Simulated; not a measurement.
# NaCaLaF6 (P3): does an extra hole trap on F, part 2 of 4

Aim: add one hole to a supercell of NaCaLaF6 (P3) and see whether it traps on one F atom or spreads out.

DFT PBE+U (U_eff = 7 eV on F 2p), scalar-relativistic, plane waves, PAW. Earlier steps stand in the parts before.

## Step 6: The output, continued: charge +1, started on one F with its shell distorted, atoms relaxed

The log, continued:

```text
SCF iter  37: F=—  HF=-43246.773114 eV  |F-HF|=—  |Δ(HF+E_count)|=   4.36e-5  Δρ=3.89e-4 (↑2.41e-5 ↓3.89e-4)  dr2=7.23e-4  dr2_m=1.42e-4  M=1.000 μB ∫|m|=1.065 μB  β_m=0.27  ethr=2.39e-9  ⟨swp⟩=3.5  Hψ=4565  notcnv=0
SCF iter  38: F=—  HF=-43246.773071 eV  |F-HF|=—  |Δ(HF+E_count)|=   4.30e-5  Δρ=3.94e-4 (↑1.83e-5 ↓3.94e-4)  dr2=7.08e-4  dr2_m=1.41e-4  M=1.000 μB ∫|m|=1.065 μB  β_m=0.20  ethr=2.39e-9  ⟨swp⟩=3.0  Hψ=3846  notcnv=0
SCF iter  39: F=—  HF=-43246.773045 eV  |F-HF|=—  |Δ(HF+E_count)|=   2.61e-5  Δρ=4.08e-4 (↑1.86e-5 ↓4.08e-4)  dr2=8.24e-4  dr2_m=1.51e-4  M=1.000 μB ∫|m|=1.065 μB  β_m=0.21  ethr=2.39e-9  ⟨swp⟩=3.0  Hψ=3912  notcnv=0
SCF iter  40: F=—  HF=-43246.773039 eV  |F-HF|=—  |Δ(HF+E_count)|=   5.55e-6  Δρ=3.83e-4 (↑1.99e-5 ↓3.83e-4)  dr2=7.24e-4  dr2_m=1.33e-4  M=1.000 μB ∫|m|=1.065 μB  β_m=0.33  ethr=2.39e-9  ⟨swp⟩=2.0  Hψ=2860  notcnv=0
SCF iter  41: F=—  HF=-43246.773064 eV  |F-HF|=—  |Δ(HF+E_count)|=   2.46e-5  Δρ=2.42e-4 (↑1.65e-5 ↓2.42e-4)  dr2=2.91e-4  dr2_m=5.36e-5  M=1.000 μB ∫|m|=1.065 μB  β_m=0.34  ethr=2.39e-9  ⟨swp⟩=3.0  Hψ=3620  notcnv=0
iter 42 did not close the SCF: its close was put off for a magnetic moment that had not settled (scf_convergence_deferred on its scf_iter line)
SCF iter  42: F=-43246.773119 eV  HF=-43246.773117 eV  |F-HF|=1.89e-6  |Δ(HF+E_count)|=   5.31e-5  Δρ=4.49e-5 (↑1.81e-5 ↓4.49e-5)  dr2=8.88e-6  dr2_m=1.75e-6  M=1.000 μB ∫|m|=1.064 μB  β_m=0.83  ethr=2.39e-9  ⟨swp⟩=11.9  Hψ=17050  notcnv=0
SCF iter  43: F=-43246.773131 eV  HF=-43246.773131 eV  |F-HF|=4.42e-7  |Δ(HF+E_count)|=   1.47e-5  Δρ=2.26e-5 (↑9.49e-6 ↓2.26e-5)  dr2=2.27e-6  dr2_m=3.50e-7  M=1.000 μB ∫|m|=1.064 μB  ethr=2.39e-9  ⟨swp⟩=10.1  Hψ=16657  notcnv=0
SCF 1 converged in 43 iterations: F = -43246.773131 eV  dr2 = 2.27e-6
relax step   1: F+E_penalty+E_count = -43246.77313088 eV  Δ(F+E_penalty+E_count) = +0.000e0 eV  max|allowed force component| = 1.527e0 eV/Å  Δτ_max = 0.0000 Å  (43 SCF iters, dr2 threshold 2.25e-5 eV, accepted)
[... from here on, the SCF cycles and remarks between the steps are left out ...]
relax step   2: F+E_penalty+E_count = -43247.72530883 eV  Δ(F+E_penalty+E_count) = -9.522e-1 eV  max|allowed force component| = 9.331e-1 eV/Å  Δτ_max = 0.1950 Å  (6 SCF iters, dr2 threshold 1.00e-4 eV, accepted)
relax step   3: F+E_penalty+E_count = -43247.88122361 eV  Δ(F+E_penalty+E_count) = -1.559e-1 eV  max|allowed force component| = 4.574e-1 eV/Å  Δτ_max = 0.0703 Å  (32 SCF iters, dr2 threshold 5.44e-5 eV, accepted)
relax step   4: F+E_penalty+E_count = -43247.95590395 eV  Δ(F+E_penalty+E_count) = -7.468e-2 eV  max|allowed force component| = 1.771e-1 eV/Å  Δτ_max = 0.1224 Å  (21 SCF iters, dr2 threshold 5.03e-5 eV, accepted)
relax step   5: F+E_penalty+E_count = -43247.99948177 eV  Δ(F+E_penalty+E_count) = -4.358e-2 eV  max|allowed force component| = 1.136e-1 eV/Å  Δτ_max = 0.1628 Å  (28 SCF iters, dr2 threshold 4.70e-6 eV, accepted)
relax step   6: F+E_penalty+E_count = -43248.02170034 eV  Δ(F+E_penalty+E_count) = -2.222e-2 eV  max|allowed force component| = 1.046e-1 eV/Å  Δτ_max = 0.1075 Å  (26 SCF iters, dr2 threshold 1.94e-6 eV, accepted)
relax step   7: F+E_penalty+E_count = -43248.04195575 eV  Δ(F+E_penalty+E_count) = -2.026e-2 eV  max|allowed force component| = 7.040e-2 eV/Å  Δτ_max = 0.1258 Å  (38 SCF iters, dr2 threshold 4.50e-6 eV, accepted)
relax step   8: F+E_penalty+E_count = -43248.05311667 eV  Δ(F+E_penalty+E_count) = -1.116e-2 eV  max|allowed force component| = 5.389e-2 eV/Å  Δτ_max = 0.0950 Å  (30 SCF iters, dr2 threshold 2.24e-6 eV, accepted)
relax step   9: F+E_penalty+E_count = -43248.05870130 eV  Δ(F+E_penalty+E_count) = -5.585e-3 eV  max|allowed force component| = 1.035e-1 eV/Å  Δτ_max = 0.0832 Å  (22 SCF iters, dr2 threshold 1.31e-6 eV, accepted)
relax step  10: F+E_penalty+E_count = -43248.06395596 eV  Δ(F+E_penalty+E_count) = -5.255e-3 eV  max|allowed force component| = 4.858e-2 eV/Å  Δτ_max = 0.0259 Å  (11 SCF iters, dr2 threshold 6.28e-6 eV, accepted)
relax step  11: F+E_penalty+E_count = -43248.06619743 eV  Δ(F+E_penalty+E_count) = -2.241e-3 eV  max|allowed force component| = 2.549e-2 eV/Å  Δτ_max = 0.0266 Å  (12 SCF iters, accepted)
relax step  12: F+E_penalty+E_count = -43248.06923072 eV  Δ(F+E_penalty+E_count) = -3.033e-3 eV  max|allowed force component| = 2.403e-2 eV/Å  Δτ_max = 0.0701 Å  (20 SCF iters, accepted)
relax step  13: F+E_penalty+E_count = -43248.07753033 eV  Δ(F+E_penalty+E_count) = -8.300e-3 eV  max|allowed force component| = 5.858e-2 eV/Å  Δτ_max = 0.1952 Å  (27 SCF iters, accepted)
relax step  14: F+E_penalty+E_count = -43248.08433705 eV  Δ(F+E_penalty+E_count) = -6.807e-3 eV  max|allowed force component| = 9.181e-2 eV/Å  Δτ_max = 0.1955 Å  (24 SCF iters, dr2 threshold 3.05e-6 eV, accepted)
relax step  15: F+E_penalty+E_count = -43248.09992087 eV  Δ(F+E_penalty+E_count) = -1.558e-2 eV  max|allowed force component| = 7.166e-2 eV/Å  Δτ_max = 0.0929 Å  (21 SCF iters, dr2 threshold 8.43e-6 eV, accepted)
relax step  16: F+E_penalty+E_count = -43248.12474538 eV  Δ(F+E_penalty+E_count) = -2.482e-2 eV  max|allowed force component| = 1.193e-1 eV/Å  Δτ_max = 0.1905 Å  (22 SCF iters, dr2 threshold 3.13e-6 eV, accepted)
relax step  17: F+E_penalty+E_count = -43248.12811250 eV  Δ(F+E_penalty+E_count) = -3.367e-3 eV  max|allowed force component| = 2.687e-1 eV/Å  Δτ_max = 0.1969 Å  (15 SCF iters, dr2 threshold 8.67e-6 eV, accepted)
relax step  18: F+E_penalty+E_count = -43248.13984640 eV  Δ(F+E_penalty+E_count) = -1.173e-2 eV  max|allowed force component| = 8.360e-2 eV/Å  Δτ_max = 0.0399 Å  (4 SCF iters, dr2 threshold 7.22e-5 eV, accepted)
relax step  19: F+E_penalty+E_count = -43248.11597920 eV  Δ(F+E_penalty+E_count) = +2.387e-2 eV  max|allowed force component| = 1.723e-1 eV/Å  Δτ_max = 0.1732 Å  (19 SCF iters, rejected (line search))
relax step  20: F+E_penalty+E_count = -43248.14460723 eV  Δ(F+E_penalty+E_count) = -4.761e-3 eV  max|allowed force component| = 4.322e-2 eV/Å  Δτ_max = 0.0446 Å  (16 SCF iters, accepted)
relax step  21: F+E_penalty+E_count = -43248.14088733 eV  Δ(F+E_penalty+E_count) = +3.720e-3 eV  max|allowed force component| = 1.023e-1 eV/Å  Δτ_max = 0.1000 Å  (19 SCF iters, rejected (line search))
relax step  22: F+E_penalty+E_count = -43248.14736711 eV  Δ(F+E_penalty+E_count) = -2.760e-3 eV  max|allowed force component| = 2.610e-2 eV/Å  Δτ_max = 0.0487 Å  (15 SCF iters, accepted)
SCF converged after 15 iterations
Magnetization: 1.0000 μB (108.0000 up, 107.0000 down)
Absolute magnetization: 1.0581 μB (∫|ρ↑−ρ↓|, with the PAW one-centre terms)
Spin contamination: 0.0013 ħ² per cell (⟨S²⟩ above its minimum at these occupations)
Per-site moments (μB) at R_I (Å): [(-1.0458500493219799e-5, 0.9457456824627786), (-3.3059442763141726e-5, 0.9466734080741929), (-1.5098006054445304e-5, 0.9721165072980744), (0.9430766799136279, 1.0450324107535212), (0.00024201087962729846, 1.009769326291839), (2.4820805199005842e-5, 1.0067315717293308), (0.0003406552259566834, 1.023388895685021), (0.015612395693899531, 0.9503382218398698), (0.0001002866091509706, 0.9996402843895432), (4.009991858932234e-5, 0.9969552631839997), (1.8138811789914642e-6, 0.9944404358292847), (0.00174244131779981, 0.9464664129736602), (4.656789055118841e-6, 0.9601581461528876), (-1.620425839783748e-5, 0.9597373740590003), (-7.3775441410459516e-6, 0.96448376254125), (0.004059678252991645, 0.9762960909000007), (0.0033871990663159077, 0.9514486379842154), (9.495252756535858e-5, 0.9421951325819605), (0.001858315663499801, 0.9795003707936745), (4.947855678580882e-6, 0.9457456824627786), (0.0022966573917044906, 0.9466734080741929), (-5.4962528674756764e-5, 0.9985458671804311), (2.504067372714232e-5, 1.0078347823752658), (-3.2815427817025326e-5, 0.9986055146216118), (-0.00019193329763284413, 0.9514486379842154), (-3.1407285876440795e-7, 0.9421951325819605), (-0.00013862807664704306, 0.9597373740590003)]
Free energy (F): -43248.147367 eV
Harris-Foulkes:  -43248.147367 eV  (|F-HF|=8.21e-9)
Internal energy: -43248.147367 eV  (E = F + TS)
E sigma→0 (E₀):  -43248.147367 eV
Fermi energy:    3.135210 eV
--- Per-component energies (eV) ---
  E_band       = -1891.500641
  E_kinetic    = 5499.572995
  E_local      = -16616.678040  (includes V_loc(G=0)·N_el)
  E_nonlocal   = 2150.640596
  E_hartree    = 6030.685830
  E_xc         = -2387.506401
  E_vxc        = -2951.962761  (∫ρ·V_xc dr)
  E_hubbard    = 13.815621  (on-site DFT+U / exact-exchange correction)
  E_vhub       = -332.624339  (the Hubbard potential's part of the band-sum identity)
  E_paw        = -23229.601441  (= ΣΔE_a)
  E_vpaw       = -1701.859131  (= ΣTr[D̂ρ^β])
  E_aug_tail   = 0.037631  (compensation charges beyond the density's cutoff)
  E_ewald      = -14709.114158
  E_smearing   = -0.000000  (= −TS)
  E_closure    = -0.000000  (closes the sum)
  E_deformation_potential = 14.960899  (in the stress; not in F)
  Σ components = -43248.147367   (vs F -43248.147367, Δ=0.00e0)
--- Forces (eV/Å), atoms counted from 1 ---
  atom   1  Ca    -0.00072543    -0.00489996     0.00447912
  atom   2  Ca     0.00681969    -0.00420660     0.00233720
  atom   3  Ca    -0.00295585     0.01565269    -0.01114300
  atom   4  F     -0.00034118    -0.00182422     0.00433688
  atom   5  F      0.00197010     0.01163635     0.00890639
  atom   6  F      0.00728982    -0.01006206    -0.00488529
  atom   7  F     -0.00360782     0.00523703    -0.01696597
  atom   8  F     -0.00151599    -0.00832931     0.00548232
  atom   9  F     -0.00979375     0.00278763    -0.00043717
  atom  10  F     -0.00797187     0.00196377     0.01031952
  atom  11  F     -0.01284026    -0.00762777     0.00024483
  atom  12  F      0.00222445     0.00041079    -0.00175960
  atom  13  F      0.00540419    -0.00030116     0.00412181
  atom  14  F      0.00195552    -0.00113369     0.00118003
  atom  15  F      0.01206618     0.00112101     0.00163292
  atom  16  F      0.00423537     0.00119619    -0.00369844
  atom  17  F      0.00166866    -0.00342588     0.00407636
  atom  18  F     -0.00189602    -0.00587021    -0.00259961
  atom  19  F     -0.00135554     0.00042227     0.00254599
  atom  20  F      0.00260649     0.00523663    -0.00288582
  atom  21  F     -0.00645893     0.00093676     0.00026641
  atom  22  La    -0.00972897    -0.00133760     0.00938476
  atom  23  La    -0.01574662     0.01066532    -0.01686709
  atom  24  La     0.02610456    -0.01022434     0.00350267
  atom  25  Na    -0.00226936    -0.00170289     0.00539054
  atom  26  Na    -0.00178774     0.00263606    -0.00298486
  atom  27  Na     0.00665523     0.00098862    -0.00402570
  max |Σ_I F_I| component: 5.46e-5 eV/Å
--- Charged-cell corrections in eV (Makov–Payne, q = +1.000 e, ε = [9.877, 9.877, 19.276]) ---
  F (periodic)     = -43248.147367  (uncorrected; the corrections below are reported, never added to it)
  E_corr1          = +0.231140  (monopole, q²α_M/2ε̄L, of the cell on which ε is isotropic)
  F Makov-Payne    = -43247.916227  (F + E_corr1; no measured alignment; for a localised charge, not one spread in a band: unchecked)
  no potential alignment in this run, which stands beside a crystal: run the host's input off dft write-host-input, and read the two finished runs by dft place-levels (neither reads a slab, a wire or a sheet, whose cell leaves a vacuum)
--- Band table (eV; the first three rows and the last of 16) ---
  k-point 0 ↑: bands = ["-43.7865", "-43.7528", "-43.7040", "-32.8292", "-32.7872", "-32.7793", "-26.0909", "-25.8569", "-25.8267", "-19.6896", "-16.2676", "-16.1509", "-16.0665", "-15.9939", "-15.9305", "-15.8923", "-15.8624", "-15.8329", "-15.8172", "-15.7303", "-15.6851", "-15.6480", "-15.6304", "-15.6091", "-15.5918", "-15.5561", "-15.4776", "-15.4102", "-15.3474", "-15.2801", "-15.1866", "-15.1041", "-14.9969", "-14.9049", "-14.8270", "-14.6243", "-13.7417", "-13.6658", "-13.6613", "-13.6090", "-13.5884", "-13.5520", "-13.5010", "-13.4777", "-13.3615", "-9.5929", "-9.4708", "-9.3852", "-9.3211", "-9.2710", "-9.2454", "-9.2222", "-9.0946", "-9.0864", "-5.8360", "-3.6807", "-3.5982", "-1.1871", "-1.1319", "-1.1044", "-1.0649", "-0.9884", "-0.8546", "-0.8225", "-0.7272", "-0.6463", "-0.6257", "-0.5819", "-0.5720", "-0.5486", "-0.5221", "-0.4828", "-0.4602", "-0.4446", "-0.4399", "-0.3424", "-0.2899", "-0.2599", "-0.1878", "-0.1549", "-0.1043", "-0.0820", "-0.0576", "0.0406", "0.0688", "0.0999", "0.1883", "0.2103", "0.2800", "0.3109", "0.3529", "0.3790", "0.4745", "0.5181", "0.5427", "0.5857", "0.6848", "0.7330", "0.7535", "0.8017", "0.8183", "0.8465", "0.8722", "0.9188", "0.9997", "1.0198", "1.0725", "1.1131", "8.5766", "8.5995", "8.6318", "8.6903", "8.7171", "8.7186", "8.7533", "8.7681", "8.8518", "8.8594", "8.8662", "8.8746", "8.8801", "8.8857", "8.8941", "8.8952", "8.8999", "8.9043", "8.9204", "8.9276", "8.9352", "10.1563", "10.9942", "11.2863", "11.4786", "11.6682", "11.7472"]
[... 3 lines left out ...]
Occupation matrices written to <dir>
--- Relaxed structure (22 steps of the walk, 20 accepted, 0 SCFs on fresh bases) ---
  F+E_penalty+E_count = -43248.14736711 eV   max|allowed force component| = 2.610e-2 eV/Å
  atoms:
    - { symbol: Ca, position: [0.2756958673391723, 0.6183260615034786, 0.9127437707821261] }
    - { symbol: Ca, position: [0.9105567339694733, 0.24619109522645205, 0.5588781795029069] }
    - { symbol: Ca, position: [0.5806612193823013, 0.9324430614074611, 0.25334726328127893] }
    - { symbol: F, position: [0.06694219932535056, 0.1664166350573324, 1.05642055824138] }
    - { symbol: F, position: [0.6833742486408205, 0.9799276269782108, 0.6025661751548331] }
    - { symbol: F, position: [0.35556292362672226, 0.6574692842552143, 0.2578222139424086] }
    - { symbol: F, position: [0.2449502887780028, 0.3623964088368048, 0.6624991489973964] }
    - { symbol: F, position: [0.9136203943512385, 0.021907686162517648, 0.31712936525394453] }
    - { symbol: F, position: [0.6131694625333723, 0.6889526838812056, 0.9526021801756994] }
    - { symbol: F, position: [0.9696870187607451, 0.6298896836739394, 0.6788011260908435] }
    - { symbol: F, position: [0.6354109163975001, 0.27934595914094185, 0.35799577114199743] }
    - { symbol: F, position: [0.3368732421166435, 0.92703104538744, 0.008282909391359006] }
    - { symbol: F, position: [0.6964957216739341, 0.35063267344820054, 0.7553294915900359] }
    - { symbol: F, position: [0.3317820434339931, 0.035447909141967104, 0.41130286470575694] }
    - { symbol: F, position: [1.008667329035056, 0.659831456387253, 0.06439281026002164] }
    - { symbol: F, position: [0.404798146305254, 0.35149029735225296, 0.013772759341343588] }
    - { symbol: F, position: [0.07741294845419999, 1.0200076268015925, 0.6867291653786558] }
    - { symbol: F, position: [0.7433063727751635, 0.6805426764414827, 0.33839136735255043] }
    - { symbol: F, position: [0.6854166143547392, 0.09483198594710351, 1.0057503688729668] }
    - { symbol: F, position: [0.3520588874045135, 0.7578455425615013, 0.6543311632335514] }
    - { symbol: F, position: [0.012030014453162208, 0.4214313493154987, 0.3323798283221344] }
    - { symbol: La, position: [0.42277656964745247, 0.09971103867554465, 0.7527539388677564] }
    - { symbol: La, position: [0.08961656094039067, 0.7682267482377306, 0.4125364209755407] }
    - { symbol: La, position: [0.7415831055928054, 0.43242484475526066, 0.09555909331867452] }
    - { symbol: Na, position: [0.8857443394887418, 0.8821537280072673, 0.8832615636671551] }
    - { symbol: Na, position: [0.6369645322077957, 0.6336274299374552, 0.6193768267491289] }
    - { symbol: Na, position: [0.3123102378114555, 0.33228428157889045, 0.3179992579085536] }
--- Löwdin populations: 27 sites ---
  site symbol       q [e]    m [muB]
     0     Ca      8.2019    -0.0001
     1     Ca      8.2011    -0.0001
     2     Ca      8.2074    -0.0000
     3      F      6.9613     0.9771
     4      F      7.6756     0.0002
     5      F      7.6812     0.0000
     6      F      7.6903     0.0003
     7      F      7.6717     0.0143
     8      F      7.6672     0.0001
     9      F      7.6740     0.0000
    10      F      7.6707     0.0000
    11      F      7.6713     0.0017
    12      F      7.6192     0.0000
    13      F      7.6107     0.0000
    14      F      7.6196     0.0000
    15      F      7.6111     0.0035
    16      F      7.6326     0.0030
    17      F      7.5952     0.0001
    18      F      7.6089     0.0018
    19      F      7.6113     0.0000
    20      F      7.6206     0.0022
    21     La      9.3875    -0.0008
    22     La      9.3682    -0.0003
    23     La      9.3912    -0.0016
    24     Na      8.1841    -0.0010
    25     Na      8.1764    -0.0000
    26     Na      8.1835    -0.0008
  spilling = 0.003749 (of n_electrons = 215.000000)
```

Run time: 11 min. Hardware: 8 threads of Arm Neoverse V1, shared host; peak memory 2.5 GiB.

Step by step:

| step | energy from step 1 (eV/cell) | largest force component (eV/Å) |
| --- | --- | --- |
| 1 | 0.0000 | 1.5274 |
| 2 | -0.9522 | 0.9331 |
| 3 | -1.1081 | 0.4574 |
| 4 | -1.1828 | 0.1771 |
| 5 | -1.2264 | 0.1136 |
| 6 | -1.2486 | 0.1046 |
| 7 | -1.2688 | 0.0704 |
| 8 | -1.2800 | 0.0539 |
| 9 | -1.2856 | 0.1035 |
| 10 | -1.2908 | 0.0486 |
| 11 | -1.2931 | 0.0255 |
| 12 | -1.2961 | 0.0240 |
| 13 | -1.3044 | 0.0586 |
| 14 | -1.3112 | 0.0918 |
| 15 | -1.3268 | 0.0717 |
| 16 | -1.3516 | 0.1193 |
| 17 | -1.3550 | 0.2687 |
| 18 | -1.3667 | 0.0836 |
| 19x | -1.3428 | 0.1723 |
| 20 | -1.3715 | 0.0432 |
| 21x | -1.3678 | 0.1023 |
| 22 | -1.3742 | 0.0261 |

Step 1 is the start. 2 steps were tried and not accepted (19, 21; marked x where the table lists them).

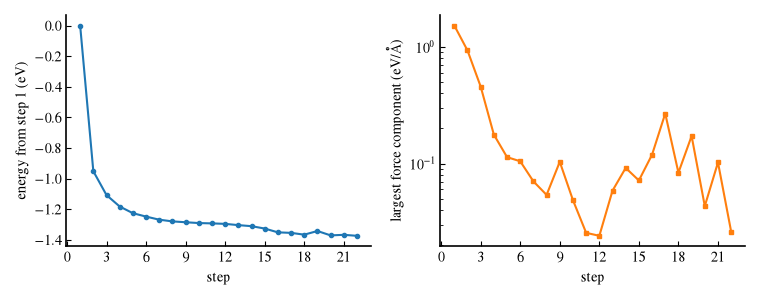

Energy and largest force along the relaxation.

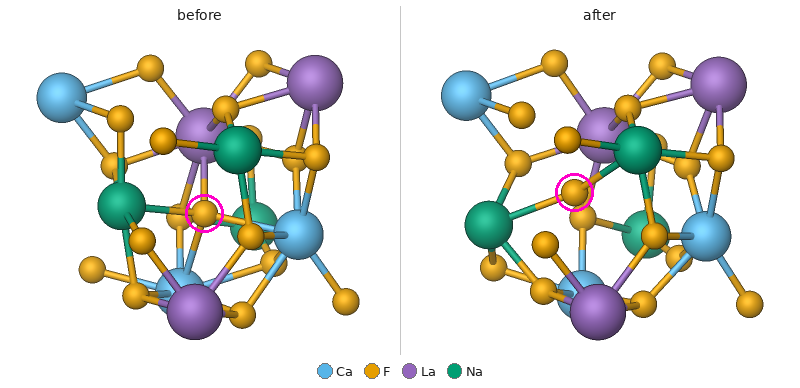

The structure before (left) and after (right), drawn at the same scale. Each atom of the cell is drawn once, at one copy chosen for all pictures, so bonds across the cell's faces may be missing.

Largest move: F4, 1.53 Å.

It ends with free energy -43248.147 eV, gap on the mesh 4.01 eV, cell moment 1.00 μB.

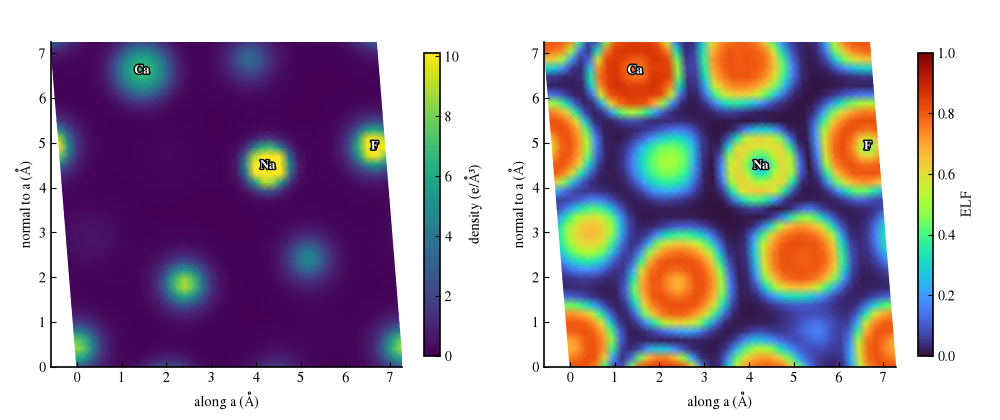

Density (left) and ELF (right) in a lattice plane of the grid's cell (edges 7.28 and 7.28 Å, at 0.618 of the third edge), which holds Ca and F and Na. Only atoms in the plane are labelled; the density scale stops at 10.12 e/Å³. Both are smooth fields of the valence electrons: close to the nuclei they are not physical.

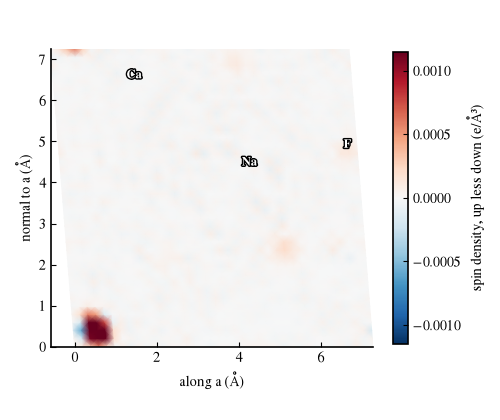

Spin density in a lattice plane of the grid's cell (edges 7.28 and 7.28 Å, at 0.618 of the third edge), which holds Ca and F and Na.

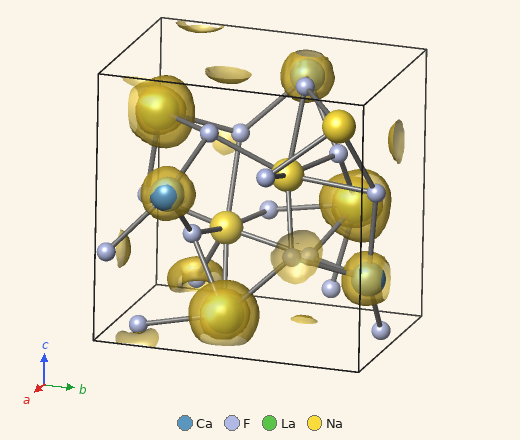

Surface of ELF = 0.83, drawn in one cell.

The highest ELF values outside the cores: 0.89 in the shell around F, 0.6 Å from F; 0.89 beside F, off the lines to its neighbours, 0.6 Å from F.

(Continued in part 3 of 4.)
